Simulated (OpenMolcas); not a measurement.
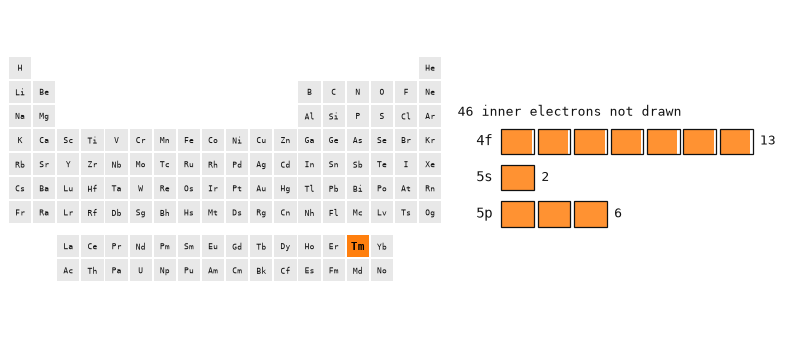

*Left, the place of thulium in the periodic table; right, the outer shells of the leading configuration of the lowest level: a box for each of the 2l + 1 orbitals, shaded by the share of the shell that is filled, with the electron count at the right.*

## Tm²⁺: multiconfigurational calculation

System: Tm²⁺, among 8 point charges of −1 e at 2.44 Å, cube (Oh), whose field is part of the energies.
Method: state-averaged SS-CASPT2, IPEA shift 0.25, imaginary shift 0.1 hartree, closed shells 5s 5p correlated, active space 13 electrons in the shell 4f, basis ANO-RCC-VDZP, DKH2 scalar Hamiltonian, spin-orbit coupling by RASSI with atomic mean-field integrals (OpenMolcas).

## The input
```
&GATEWAY
Coord
1

Tm 0.0 0.0 0.0
Basis=ANO-RCC-VDZP
Group=XYZ
NoMove
AngMom=0.0 0.0 0.0
AMFI
XField
4 Angstrom 0
1.408735 1.408735 1.408735 -1.000000
1.408735 1.408735 -1.408735 -1.000000
1.408735 -1.408735 1.408735 -1.000000
1.408735 -1.408735 -1.408735 -1.000000
&SEWARD
&RASSCF
FileOrb=start.orb
Symmetry=2
Spin=2
nActEl=13 0 0
Inactive=15 12
Ras2=0 7
CIRoot=7 7 1
SDav=7
CIMx=300
Iter=120 100
PrWF=0.3
OrbListing=Nothing
MaxOrb=0
>>> COPY $Project.JobIph JOB001
&RASSI
NrOfJobIphs=1 7
1 2 3 4 5 6 7
IphNames
JOB001
EJob
SpinOrbit
DIPRint=1.0
SOCoupling=1000.0
Subsets=2
Property=9
'ANGMOM' 1 'ANGMOM' 2 'ANGMOM' 3 'MLTPL  1' 1 'MLTPL  1' 2 'MLTPL  1' 3
'AMFI' 1 'AMFI' 2 'AMFI' 3
SOProperty=3
'ANGMOM' 1 'ANGMOM' 2 'ANGMOM' 3
>>> COPY JOB001 $Project.JobIph
&CASPT2
Multistate=7 1 2 3 4 5 6 7
NoMult
Frozen=14 9
IPEA=0.25
Imaginary=0.1
MaxIter=60
WThr=0.0 0.3 0.05
PrWF=0.5
NoMix
```

The file start.orb holds starting orbitals from an earlier step. A driver script formed the levels outside the program, from RASSI's spin-orbit matrix and the CASPT2 energies (for multi-state variants, the effective Hamiltonian), averaged over the components of each term or state. The log and the time are those of the CASPT2 step.

Launched with:
```bash
OMP_NUM_THREADS=1 MOLCAS_MEM=2252 MOLCAS_PROJECT=a pymolcas a.inp > a.log  # once for each step of the input, in one work folder
```

## Output (extracts)
```
--- CASPT2 ---
Orbital specifications:
      -----------------------

      Symmetry species                           1   2
                                                ag  au
      Frozen orbitals                           14   9
      Inactive orbitals                          1   3
      Active orbitals                            0   7
      Secondary orbitals                        21  13
      Deleted orbitals                           0   0
      Number of basis functions                 36  32
Type of calculation                        SS-CASPT2
      Fock operator                              state-specific
      IPEA shift                                 0.25
      Real shift                                 0.00
      Imaginary shift                            0.10
      The input orbitals will be transformed to quasi-canonical
Reference energy:      -13557.5697554745
      E2 (Non-variational):      -1.0166828062
      Shift correction:          -0.0003250693
      E2 (Variational):          -1.0170078755
      Total energy:          -13558.5867633500
      Residual norm:              0.0000000327
      Reference weight:           0.86287
      Contributions to the CASPT2 correlation energy
      Active & Virtual Only:         -0.5627424308
      One Inactive Excited:          -0.3089942884
      Two Inactive Excited:          -0.1449460870
Reference energy:      -13557.5685775925
      E2 (Non-variational):      -1.0169026580
      Shift correction:          -0.0003274496
      E2 (Variational):          -1.0172301076
      Total energy:          -13558.5858077001
      Residual norm:              0.0000000600
      Reference weight:           0.86269
      Contributions to the CASPT2 correlation energy
      Active & Virtual Only:         -0.5627312240
      One Inactive Excited:          -0.3092121997
      Two Inactive Excited:          -0.1449592343
::    CASPT2 Root  1     Total energy: -13558.58676335
::    CASPT2 Root  2     Total energy: -13558.58580770
::    CASPT2 Root  3     Total energy: -13558.58574030
::    CASPT2 Root  4     Total energy: -13558.58577837
::    CASPT2 Root  5     Total energy: -13558.58518979
::    CASPT2 Root  6     Total energy: -13558.58519083
::    CASPT2 Root  7     Total energy: -13558.58515647
```

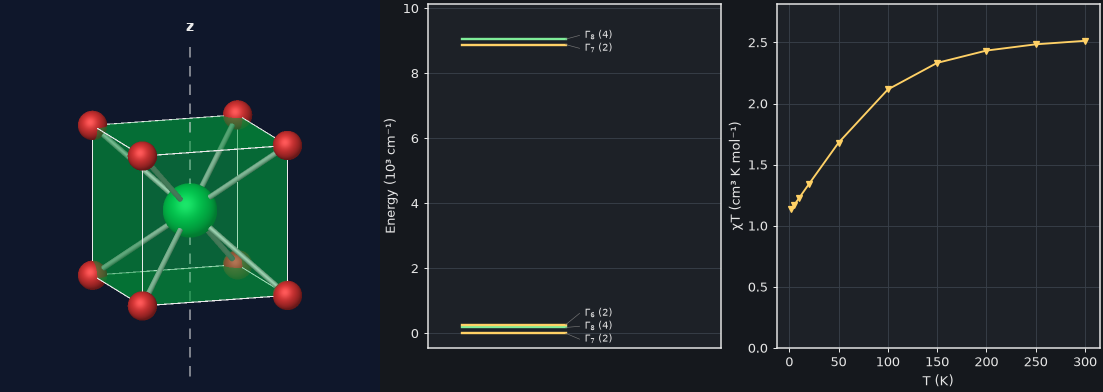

*Tm²⁺ (4f¹³) among 8 point charges of −1 e at 2.44 Å, arranged as: cube (Oh), with its levels and susceptibility. Labels give the representation in O, Td, D4 or D3 as the site allows (double group for half-integer spin) where it could be assigned and, in brackets, the degeneracy; spin-free states, where drawn, share the zero of the spin-orbit levels. Powder susceptibility by Van Vleck's formula.*

The ground level is Γ₇, a Kramers doublet, 100 % from states of spin multiplicity 2, effective J = 3.50, with |mJ| = 5/2 the largest share (75 %). Its principal g values are 3.44, 3.44 and 3.44, isotropic. The next level lies at 179 cm⁻¹ (Γ₈). The lowest J multiplet spreads over 266 cm⁻¹. χT is 1.14 cm³ K mol⁻¹ at 2 K and 2.51 at 300 K, an effective moment of 4.48 μB.

## Summary

- outcome: converged
- energy of the lowest spin-free term: −13558.58676 hartree
- energy of the lowest spin-orbit level: −13558.60363 hartree
- CASPT2 correlation energy: −1.0170 hartree
- largest spread among components of a term: 14.8 cm⁻¹
- lowest reference weight: 0.863
- hardware: 1 thread of Arm Neoverse V1, 24 GiB of memory available, shared host
- wall time: 1.5 s

## Remarks

Caveats: point charges have no covalency.
